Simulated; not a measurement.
# CaZrS3 (Pnma): the gap up the ladder of methods, part 2 of 2

Wanted: a ladder of band gaps for CaZrS3 (Pnma), from density functionals to G0W0.

Density functionals, hybrids and G0W0, plane waves, PAW. Known limits of the many-body steps: finite bands, screening cutoff and k mesh; no spin-orbit coupling in G0W0; screening cutoff under 40 eV in some runs.

So far. Step 6 (G0W0@LDA, 2×2×2 mesh, 873 empty bands, screening to 90 …): Over all 8 irreducible mesh points the G0W0 gap is 2.002 eV, direct, at k = Γ. The LDA gap of this run on the mesh is 1.092 eV. The two states that bound the G0W0 gap lie that far apart at the start, so the correction of the gap is 2.002 − 1.092 = +0.910 eV. The program's warnings for this run: eigensolver not converged.

In doubt: masses and optical values from hybrid runs of this build are listed as unsure (steps 7, 8), which bears on the screening that GW takes from such a start.

### 8. G0W0@PBE0, 2×2×2 mesh, 406 empty bands, screening to 54 eV

This step: G0W0 on PBE0, plane waves, PAW.

Input file input.yaml:

```yaml
crystal:
  lattice:
    - [7.082334, 0.0, 0.0]
    - [0.0, 9.662054, 0.0]
    - [0.0, 0.0, 6.5877]
  atoms:
    - { symbol: Ca, position: [0.09278, 0.25, 0.033387] }
    - { symbol: Ca, position: [0.40722, 0.75, 0.533387] }
    - { symbol: Ca, position: [0.59278, 0.25, 0.466613] }
    - { symbol: Ca, position: [0.90722, 0.75, 0.966613] }
    - { symbol: Zr, position: [0.0, 0.0, 0.5] }
    - { symbol: Zr, position: [0.5, 0.0, 0.0] }
    - { symbol: Zr, position: [0.5, 0.5, 0.0] }
    - { symbol: Zr, position: [0.0, 0.5, 0.5] }
    - { symbol: S, position: [0.190566, 0.56411, 0.816615] }
    - { symbol: S, position: [0.309434, 0.43589, 0.316615] }
    - { symbol: S, position: [0.690566, 0.93589, 0.683385] }
    - { symbol: S, position: [0.809434, 0.06411, 0.183385] }
    - { symbol: S, position: [0.809434, 0.43589, 0.183385] }
    - { symbol: S, position: [0.690566, 0.56411, 0.683385] }
    - { symbol: S, position: [0.309434, 0.06411, 0.316615] }
    - { symbol: S, position: [0.190566, 0.93589, 0.816615] }
    - { symbol: S, position: [0.965508, 0.25, 0.625417] }
    - { symbol: S, position: [0.534492, 0.75, 0.125417] }
    - { symbol: S, position: [0.465508, 0.25, 0.874583] }
    - { symbol: S, position: [0.034492, 0.75, 0.374583] }
kpoints:
  mp_grid: { grid: [2, 2, 2] }
hamiltonian:
  xc: pbe0
scf:
  occupations: { method: fixed }
gw:
  n_empty_bands: 406
  ecut_chi: 54
  qp_bands: [v4, c4]
  qp_kpoints: band_edges
  screening: { model: contour_deformation }
```

On the command line:

```
$ dft run input.yaml --threads 24 --pin off --max-ram 82944MiB --backend cuda --events-out ev --progress --plain --runs-dir out --devices 1 --max-vram 78GiB
```

Numbers of over 12 decimals in the logs are rounded to 6 here.

Log:

```text
GPUs: using 1 of 1 available (devices: 1).
[...]
Crystal: 20 atoms, lattice volume = 450.796 Å³
Basis set: ecut = 420 eV, 8793 PW (Γ)
Bands: 100, of which v1, the nominal top of the filled ones, is band 80 counted from 1 (79 counted from 0)
Symmetry: 8 space group operations
[...]
k-points: 8
[...]
1    81      9.6440    -9.0382    -4.2545   -13.5646  0.7900     9.9169     9.9158  root
     1    82      9.6440    -9.0382    -4.2545   -13.5646  0.7900     9.9169     9.9158  root
     1    83      9.7449    -9.9702    -4.0261   -14.3055  0.7873    10.0554    10.0540  root
[...]
7    81      9.4355    -9.7069    -4.0207   -14.0311  0.7907     9.7401     9.7389  root
     7    82      9.4355    -9.7069    -4.0207   -14.0311  0.7907     9.7401     9.7389  root
     7    83      9.4355    -9.7069    -4.0207   -14.0311  0.7907     9.7401     9.7389  root
     7    84      9.4355    -9.7069    -4.0207   -14.0311  0.7907     9.7401     9.7389  root
```

It took 32 s on 1 × NVIDIA GB200 (shared by 2 runs) with 24 threads of Arm Neoverse V2, shared host; peak memory 3.3 GiB; 2.2 min of CPU time.

Numbers from this step:

* bands summed: 486
* RPA ε∞ on this mesh (eigenvalues): 5.987, 6.133, 6.700
* plane waves in the screening matrix: 393
* G0W0 gap over the corrected points: 2.481 eV
* k of the valence top: 0, 0, 0
* k of the conduction bottom: 0, 0, 0
* starting gap on the mesh: 2.691 eV
* Z at the valence top: 0.7920
* Z at the conduction bottom: 0.7947
* least direct G0W0 gap over the corrected points: 2.481 eV

Over all 8 irreducible mesh points the G0W0 gap is 2.481 eV, direct, at k = Γ. The PBE0 gap of this run on the mesh is 2.691 eV. The two states that bound the G0W0 gap lie that far apart at the start, so the correction of the gap is 2.481 − 2.691 = −0.210 eV. G0W0@PBE0 against G0W0@HSE06 with 486 bands: 2.481 − 2.272 = +0.209 eV, with the same mesh, files and cutoffs, and both edges at the same k points. The program's warnings for this run: coarse exchange mesh.

### 9. The ladder

Each gap is the least one over the points named; times are wall times on shared hosts, not benchmarks. A G0W0 time includes the run's own self-consistent start. Runs with listed points see these and the mesh alone, so an edge that moves elsewhere is missed. Rows marked * are further runs, not shown as steps, whose inputs differ from the G0W0 step on the same start in the columns given; solver thresholds can differ too.

```tsv
level	mesh	files, cutoff	bands summed, screening	points	gap (eV)	valence top	conduction bottom	least direct gap (eV)	time
LDA	4×4×4	soft_2 PAW, 420 eV	-	mesh and path	1.126	Γ	Γ	1.126	3 s
LDA+SOC	4×4×4	soft_2 PAW, 420 eV	-	mesh and listed points	1.108	Γ	Γ	1.108	4.5 s
HSE06	2×2×2	soft_2 PAW, 420 eV	-	mesh and listed points	2.016	Γ	Γ	2.016	11 s
PBE0	2×2×2	soft_2 PAW, 420 eV	-	mesh and listed points	2.692	Γ	Γ	2.692	11 s
G0W0@LDA*	2×2×2	soft_2 PAW, 420 eV	223, 27 eV	all 8 irreducible mesh points	2.073	Γ	Γ	2.073	4.3 s
G0W0@LDA*	2×2×2	soft_2 PAW, 420 eV	486, 54 eV	all 8 irreducible mesh points	1.955	Γ	Γ	1.955	6.3 s
G0W0@LDA	2×2×2	soft_2 PAW, 420 eV	953, 90 eV	all 8 irreducible mesh points	2.002	Γ	Γ	2.002	16 s
G0W0@HSE06	2×2×2	soft_2 PAW, 420 eV	486, 54 eV	all 8 irreducible mesh points	2.272	Γ	Γ	2.272	32 s
G0W0@PBE0	2×2×2	soft_2 PAW, 420 eV	486, 54 eV	all 8 irreducible mesh points	2.481	Γ	Γ	2.481	32 s
```

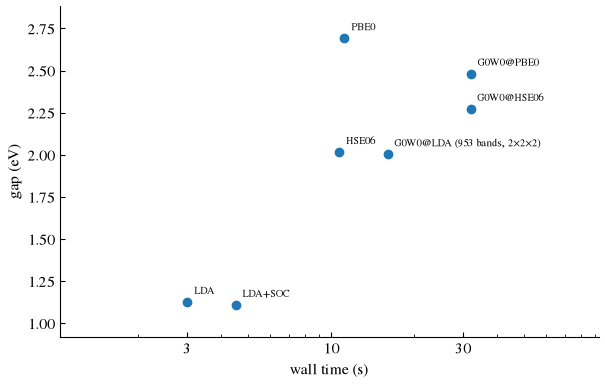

Gap against wall time for the runs shown as steps.

### 10. Summary of results

- LDA, over mesh and path: 1.126 eV
- LDA+SOC, over mesh and listed points: 1.108 eV
- HSE06, over mesh and listed points: 2.016 eV
- PBE0, over mesh and listed points: 2.692 eV
- G0W0@LDA (953 bands, 2×2×2), over all 8 irreducible mesh points: 2.002 eV
- G0W0@HSE06, over all 8 irreducible mesh points: 2.272 eV
- G0W0@PBE0, over all 8 irreducible mesh points: 2.481 eV
- known limits: finite bands, screening cutoff and k mesh; no spin-orbit coupling in G0W0; screening cutoff under 40 eV in some runs

What this shows: The rows run from 1.108 eV (LDA+SOC) to 2.692 eV (PBE0). They differ in mesh, bands and screening cutoff of G0W0 and the points over which the gap was sought as well as in level, so only pairs that share these are like for like. LDA+SOC against LDA: 1.108 − 1.126 = −0.018 eV, with the same mesh, set of files (read in its fully relativistic form for the spin-orbit run) and cutoff, and both edges at the same k points. The spin-orbit run sees mesh and listed points alone, so its gap is an upper bound: the coupling can move an edge off these points, and the change over the zone, its sign included where it is small, is not known. PBE0 against HSE06: 2.692 − 2.016 = +0.676 eV, with the same mesh, files and cutoff, and both edges at the same k points. G0W0@HSE06 against G0W0@LDA with 486 bands: 2.272 − 1.955 = +0.317 eV, with the same mesh, files and cutoffs, and both edges at the same k points. G0W0@PBE0 against G0W0@HSE06 with 486 bands: 2.481 − 2.272 = +0.209 eV, with the same mesh, files and cutoffs, and both edges at the same k points. G0W0@LDA (953 bands, 2×2×2) moves the gap of its own start on the mesh by 2.002 − 1.092 = +0.910 eV, between the same two levels. Both edges that LDA shows over mesh and path lie at k points where levels were corrected. Levels at other points were not corrected, so a lower G0W0 gap elsewhere in the zone is not ruled out. G0W0@HSE06 moves the gap of its own start on the mesh by 2.272 − 2.016 = +0.256 eV, between the same two levels. Both edges that HSE06 shows over mesh and listed points lie at k points where levels were corrected. Levels at other points were not corrected, so a lower G0W0 gap elsewhere in the zone is not ruled out. G0W0@PBE0 moves the gap of its own start on the mesh by 2.481 − 2.691 = −0.210 eV, between the same two levels. Both edges that PBE0 shows over mesh and listed points lie at k points where levels were corrected. Levels at other points were not corrected, so a lower G0W0 gap elsewhere in the zone is not ruled out. What spin-orbit coupling does to the G0W0 levels was not computed, so no sum with the G0W0 gap is formed. For G0W0@LDA: from 223 bands and 27 eV to 953 bands and 90 eV the gap moves by 2.002 − 2.073 = −0.071 eV (rung by rung 2.073, 1.955, 2.002 eV); bands and screening cutoff rise together, so their parts are not told apart. The gap turns back along the series (2.073, 1.955, 2.002 eV), so no line is drawn and the limit is not known. The other G0W0 rows are shown at one basis each (486 bands), so their distance from the limit is not known here. For G0W0@LDA (953 bands, 2×2×2): the program's warnings for this run: eigensolver not converged. For G0W0@PBE0: the program's warnings for this run: coarse exchange mesh. The G0W0 runs are scalar-relativistic. No pair of G0W0 runs that differ in the mesh alone is shown (2×2×2 is a supercell whose nearest images lie 13 Å apart), so the error from the mesh is not known here. G0W0@LDA runs of this series with other atomic data on the same mesh, not shown as steps, give 1.954 eV (hard PAW, 520 eV, 486 bands, screening to 54 eV; the table's row with the same empty bands and screening cutoff has 1.955 eV); where bands and cutoffs differ too, the part of the files is not isolated. A screening cutoff under 40 eV is crude: G0W0@LDA with 223 bands at 27 eV.

[Paths, hosts, dates, memory and timing lines, banners, echoed tables and standing remarks are left out of the program output.]

[Logs are printed without paths, hosts, clocks, repeated set-up lines and the standing remarks that a program may print on its own settings, such as how far it seeks lower states.]

[Runs of the session that timed out or met a known fault of the program may be left out.]

[Cells called generated may have been cut or substituted from an entry of the Crystallography Open Database or the Materials Project.]

[Hosts, paths, dates, database ids (printed as entryN), source tags and the programs' standing remarks are cut or masked in the printed files.]

[Where an RPA ε∞ is given, it is that of the G0W0 mesh and is not shown converged in it. Names of k-points follow the symmetry that the program found, which can be lower than the space group named. Band edges on a path are those of the sampled points; other points can move an edge, and change direct to indirect where valleys lie close.]

[Hybrid gaps are those of their k-mesh and are not shown converged in it.]
